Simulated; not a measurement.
# ZrH₄ (singlet): inputs that go wrong at a displaced geometry (v1)

2 inputs are run for ZrH₄ (singlet) as typed; the log has to tell whether the result can be used and what must change.

The runs use an electronic-structure code, Gaussian basis; the settings change from run to run.

20 further runs of the same task are left out: 11 for a known fault of the program, 3 that didn't finish, 6 set aside as unsound or not needed. Runs told in other sessions of the task aren't counted.

### 1 The geometry

The geometry is a PBE0/def2-TZVP stationary point (not a proven minimum) with its atoms shifted at random (size 0.040 Å). No spin-orbit coupling is included. Elements past krypton take def2 core potentials.

5 atoms, charge 0, spin multiplicity 1.

Atoms are counted from 1 here; the program's logs count them from 0.

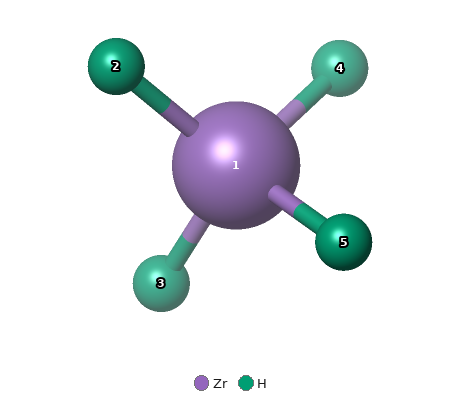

The geometry (zirconium purple, hydrogen teal); atoms are numbered from 1 in the order of the file.

### 2 Attempt 1

Contents of in.yaml:

```yaml
crystal:
  periodic: [false, false, false]
  atoms:
    - {symbol: Zr, position_ang: [0.001136, -0.000041, 0.001739]}
    - {symbol: H, position_ang: [1.063287, 1.050120, 1.054928]}
    - {symbol: H, position_ang: [-1.018511, -1.018985, 1.012712]}
    - {symbol: H, position_ang: [-1.116817, 1.043092, -1.090759]}
    - {symbol: H, position_ang: [0.969207, -1.070482, -1.134261]}
basis:
  gaussian: {orbitals: def2-SVP}
magnetization: {spin_polarized: false}
correlation: {method: bccd, electrons: outside_noble_gas}
nroots: 3
output: {forces: true}
```

Started as:

```console
$ dft run in.yaml --threads 1 --pin off --events-out ev --progress --plain --max-ram 2393MiB
```

The log of the run:

```text
Error: YAML parse error: error: line 13 column 1: unknown field `nroots`, expected one of crystal, accuracy, basis, kpoints, hamiltonian, magnetization, projection, total_charge, correlation, batch, efield, external_charges, scf, relax, neb, saddle, md, ramp, phonons, dielectric, real_time, elastic, magnetic_configurations, gw, evaluate, workflow, output, checkpoint, execution
  --> <input>:13:1
   |
11 | magnetization: {spin_polarized: false}
12 | correlation: {method: bccd, electrons: outside_noble_gas}
13 | nroots: 3
   | ^ unknown field `nroots`, expected one of crystal, accuracy, basis, kpoints, hamiltonian, magnetization, projection, total_charge, correlation, batch, efield, external_charges, scf, relax, neb, saddle, md, ramp, phonons, dielectric, real_time, elastic, magnetic_configurations, gw, evaluate, workflow, output, checkpoint, execution
14 | output: {forces: true}
   |
```

Wall time 0.03 s (1 thread of Arm Neoverse V1, shared host).

Diagnosis: The run was refused. The input holds a key that the program doesn't read here. To mend it, remove it or spell it as the reference does.

### 3 Attempt 2

Contents of in.yaml:

```yaml
crystal:
  periodic: [false, false, false]
  atoms:
    - {symbol: Zr, position_ang: [1.113287, 1.100120, 1.104928]}
    - {symbol: H, position_ang: [1.063287, 1.050120, 1.054928]}
    - {symbol: H, position_ang: [-1.018511, -1.018985, 1.012712]}
    - {symbol: H, position_ang: [-1.116817, 1.043092, -1.090759]}
    - {symbol: H, position_ang: [0.969207, -1.070482, -1.134261]}
basis:
  gaussian: {orbitals: def2-SVP}
magnetization: {spin_polarized: true, initial_magnetization: 0}
correlation: {method: ccsd, electrons: all}
```

Same command.

The log of the run:

```text
Functional definition: HF
  name "HF"
  cite "Fock, Z. Phys. 61, 126 (1930) doi:10.1007/BF01340294"
  parent pbe
  exchange = exact_x
  correlation = 0
537 factors; integrals over basis functions are off by at most 2.6e-4 eV
mean field evaluation 1: about 477.5296 eV, gradient 3.5e1 eV
mean field evaluation 2: about 477.5204 eV, gradient 3.5e1 eV
mean field evaluation 4: about 458.0827 eV, gradient 5.0e0 eV
mean field evaluation 8: about 457.7345 eV, gradient 5.4e0 eV
mean field evaluation 16: about 451.1248 eV, gradient 5.8e0 eV
mean field evaluation 32: about 449.4337 eV, gradient 1.5e-2 eV
mean field evaluation 64: about 460.3260 eV, gradient 2.7e1 eV
mean field evaluation 96: about 448.7606 eV, gradient 8.9e-1 eV
mean field evaluation 128: about 448.6913 eV, gradient 1.6e-2 eV
mean field evaluation 160: about 448.7701 eV, gradient 1.1e-1 eV
mean field evaluation 192: about 448.6911 eV, gradient 4.9e-2 eV
mean field evaluation 224: about 450.3764 eV, gradient 9.3e-1 eV
mean field evaluation 256: about 449.4490 eV, gradient 4.1e-1 eV
mean field evaluation 288: about 450.0773 eV, gradient 2.7e-1 eV
mean field evaluation 320: about 449.4376 eV, gradient 1.7e-2 eV
mean field evaluation 352: about 449.4503 eV, gradient 2.6e-1 eV
mean field evaluation 384: about 449.4720 eV, gradient 1.6e-1 eV
mean field evaluation 416: about 450.0275 eV, gradient 1.1e-1 eV
mean field evaluation 448: about 459.2761 eV, gradient 2.7e1 eV
mean field evaluation 480: about 449.4431 eV, gradient 1.6e-1 eV
mean field evaluation 512: about 448.6140 eV, gradient 2.5e-1 eV
mean field evaluation 544: about 450.4534 eV, gradient 1.2e0 eV
mean field evaluation 576: about 449.4729 eV, gradient 3.5e-1 eV
mean field evaluation 608: about 449.4509 eV, gradient 6.2e0 eV
mean field evaluation 640: about 455.4708 eV, gradient 3.3e0 eV
mean field evaluation 672: about 448.5677 eV, gradient 3.8e-1 eV
mean field evaluation 704: about 448.5654 eV, gradient 5.8e-2 eV
mean field evaluation 736: about 448.5651 eV, gradient 7.8e-2 eV
mean field evaluation 768: about 448.5674 eV, gradient 1.9e-2 eV
mean field evaluation 800: about 448.5665 eV, gradient 1.2e-3 eV
mean field evaluation 832: about 448.5938 eV, gradient 1.2e0 eV
mean field evaluation 864: about 448.5669 eV, gradient 2.9e-2 eV
mean field evaluation 896: about 448.5767 eV, gradient 1.1e0 eV
mean field evaluation 928: about 448.5670 eV, gradient 3.0e-2 eV
mean field evaluation 960: about 451.3516 eV, gradient 4.5e0 eV
mean field evaluation 992: about 448.5835 eV, gradient 2.7e-1 eV
mean field evaluation 1024: about 448.5676 eV, gradient 1.9e-1 eV
mean field evaluation 1056: about 448.5660 eV, gradient 2.3e-3 eV
mean field evaluation 1088: about 448.5667 eV, gradient 2.0e-1 eV
mean field evaluation 1120: about 448.5657 eV, gradient 4.6e-3 eV
mean field evaluation 1152: about 448.5796 eV, gradient 5.9e-2 eV
mean field evaluation 1184: about 448.7976 eV, gradient 6.6e-2 eV
mean field evaluation 1216: about 448.8585 eV, gradient 1.0e0 eV
mean field evaluation 1248: about 448.5853 eV, gradient 1.2e-1 eV
mean field evaluation 1280: about 448.9214 eV, gradient 7.2e-2 eV
mean field evaluation 1312: about 449.5136 eV, gradient 1.8e-1 eV
mean field evaluation 1344: about 449.4823 eV, gradient 6.4e-2 eV
mean field evaluation 1376: about 449.0340 eV, gradient 2.0e0 eV
mean field evaluation 1408: about 448.8279 eV, gradient 7.7e-1 eV
mean field evaluation 1440: about 448.6798 eV, gradient 3.0e-3 eV
mean field evaluation 1472: about 448.8576 eV, gradient 2.8e-1 eV
mean field evaluation 1504: about 448.9117 eV, gradient 1.9e-2 eV
mean field evaluation 1536: about 448.6926 eV, gradient 8.8e-3 eV
mean field evaluation 1568: about 449.5385 eV, gradient 7.3e-2 eV
mean field evaluation 1600: about 449.6536 eV, gradient 9.9e-1 eV
mean field evaluation 1632: about 449.4932 eV, gradient 1.3e-2 eV
mean field evaluation 1664: about 448.9383 eV, gradient 1.2e0 eV
mean field evaluation 1696: about 448.9619 eV, gradient 1.2e0 eV
mean field evaluation 1728: about 450.2618 eV, gradient 9.7e-1 eV
mean field evaluation 1760: about 449.5532 eV, gradient 2.6e-1 eV
mean field evaluation 1792: about 450.0911 eV, gradient 1.0e0 eV
mean field evaluation 1824: about 449.6936 eV, gradient 7.2e-1 eV
mean field evaluation 1856: about 449.5381 eV, gradient 7.4e-1 eV
mean field evaluation 1888: about 449.4403 eV, gradient 2.4e-2 eV
mean field evaluation 1920: about 449.6068 eV, gradient 2.5e-1 eV
mean field evaluation 1952: about 449.9088 eV, gradient 4.1e-1 eV
mean field evaluation 1984: about 449.6014 eV, gradient 2.9e-1 eV
mean field evaluation 2016: about 449.6862 eV, gradient 1.8e-1 eV
mean field evaluation 2048: about 449.6116 eV, gradient 1.9e-1 eV
mean field evaluation 2080: about 449.6682 eV, gradient 2.5e-1 eV
mean field evaluation 2112: about 449.2401 eV, gradient 2.3e-4 eV
mean field evaluation 2144: about 450.3431 eV, gradient 1.1e0 eV
mean field evaluation 2176: about 450.0038 eV, gradient 8.0e-1 eV
mean field evaluation 2208: about 450.0152 eV, gradient 8.5e-1 eV
mean field evaluation 2240: about 449.9096 eV, gradient 1.8e-1 eV
mean field evaluation 2272: about 448.6901 eV, gradient 2.7e-1 eV
mean field evaluation 2304: about 448.6919 eV, gradient 3.4e-2 eV
mean field evaluation 2336: about 449.9933 eV, gradient 1.3e-1 eV
mean field 448.56531044 eV, 16.4844711102 hartree, gradient 4.7e-10 eV, S^2 3.461264; 33 other end points of the search recorded, 0 dependent functions left out
determinant 448.56531044 eV, 16.4844711102 hartree, with singles and doubles 443.51551038 eV, 16.2988943807 hartree
determinant 448.56750877 eV, 16.4845518973 hartree, with singles and doubles 443.51835819 eV, 16.2989990359 hartree
determinant 448.67979636 eV, 16.4886783903 hartree, with singles and doubles 443.66793767 eV, 16.3044959805 hartree
determinant 448.69143452 eV, 16.4891060847 hartree, with singles and doubles 443.67804135 eV, 16.3048672839 hartree
determinant 448.69143499 eV, 16.4891061018 hartree, with singles and doubles 443.67815280 eV, 16.3048713795 hartree
determinant 448.69195806 eV, 16.4891253243 hartree, with singles and doubles 443.67846017 eV, 16.3048826751 hartree
determinant 448.69197012 eV, 16.4891257676 hartree, with singles and doubles 443.67549286 eV, 16.3047736286 hartree
determinant 448.81350431 eV, 16.4935920668 hartree, with singles and doubles 443.75963762 eV, 16.3078658914 hartree
determinant 448.91175742 eV, 16.4972028020 hartree, with singles and doubles 443.79967944 eV, 16.3093374012 hartree
determinant 449.24006841 eV, 16.5092680083 hartree, with singles and doubles 444.65735367 eV, 16.3408563477 hartree
determinant 449.43340614 eV, 16.5163730388 hartree, with singles and doubles 444.09935373 eV, 16.3203502282 hartree
determinant 449.43748816 eV, 16.5165230503 hartree, with singles and doubles 444.10400061 eV, 16.3205209980 hartree
determinant 449.44025311 eV, 16.5166246602 hartree, with singles and doubles 444.10073015 eV, 16.3204008109 hartree
determinant 449.71228369 eV, 16.5266215996 hartree, with singles and doubles 444.50529103 eV, 16.3352681489 hartree
determinant 449.98346280 eV, 16.5365872480 hartree, with singles and doubles 444.82708782 eV, 16.3470939629 hartree
determinant 450.31217409 eV, 16.5486671652 hartree, with singles and doubles 445.31256082 eV, 16.3649347663 hartree
determinant 448.56531044 eV, 16.4844711102 hartree, with singles and doubles 443.44824096 eV, 16.2964222753 hartree
determinant 448.56750877 eV, 16.4845518973 hartree, with singles and doubles 443.45075867 eV, 16.2965147995 hartree
determinant 448.67979636 eV, 16.4886783903 hartree, with singles and doubles 443.60046049 eV, 16.3020162397 hartree
determinant 448.69143452 eV, 16.4891060847 hartree, with singles and doubles 443.59385408 eV, 16.3017734589 hartree
Error: SIGTERM received: run cancelled behind 2339 evaluations of the mean field
```

It took 82 s on 1 thread of Arm Neoverse V1, shared host.

**Diagnosis.** The run was cut at its time limit. One atom lies on top of another. The shortest distance is 0.09 Å, against 1.76 Å in the geometry of step 1. To mend it, restore its position.

### 4 Summary

| attempt | level | ended | cause | time |
| --- | --- | --- | --- | --- |
| 1 | BCCD on RHF/def2-SVP | refused | the input holds a key that the program doesn't read here | 0.03 s |
| 2 | CCSD on UHF/def2-SVP | cut at its time limit | one atom lies on top of another | 82 s |

1 refused, 1 cut at its time limit.
